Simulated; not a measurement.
# Relaxation around Tl on the Ba site in BaO

Tl on the Ba site in BaO, a crystal with space group Fm3̄m: neutral, in a supercell of 54 atoms whose total spin moment was set to 1 μB. The atoms were relaxed with r²SCAN.

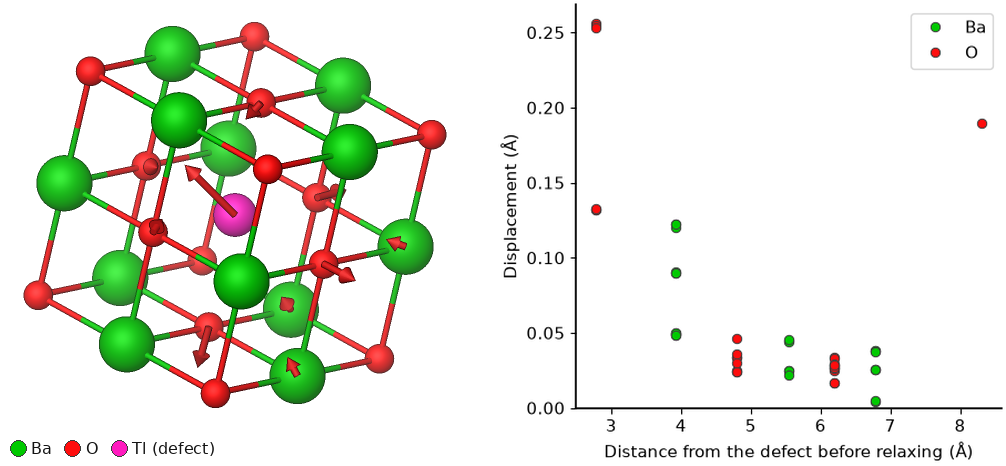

Left: the surroundings of the defect before relaxing, with arrows 4 times as long as the displacements. Right: how far each other atom moves.

The nearest neighbours of the Tl atom are six O. Some of them move toward it and others away: O from 2.77 Å to 2.43–3.29 Å. Tl itself leaves the site's centre by 0.42 Å. The largest displacement of another atom is 0.26 Å; beyond 5.9 Å, half the shortest distance between a defect and its periodic image, no atom moves by more than 0.19 Å.

Measured cost: 17 min on 4 threads of Arm Neoverse V1, shared host (relaxation of atoms, r2SCAN, spin-polarised, Ba26TlO27, 54 atoms, k-mesh 1×1×1, cutoff 500 eV).
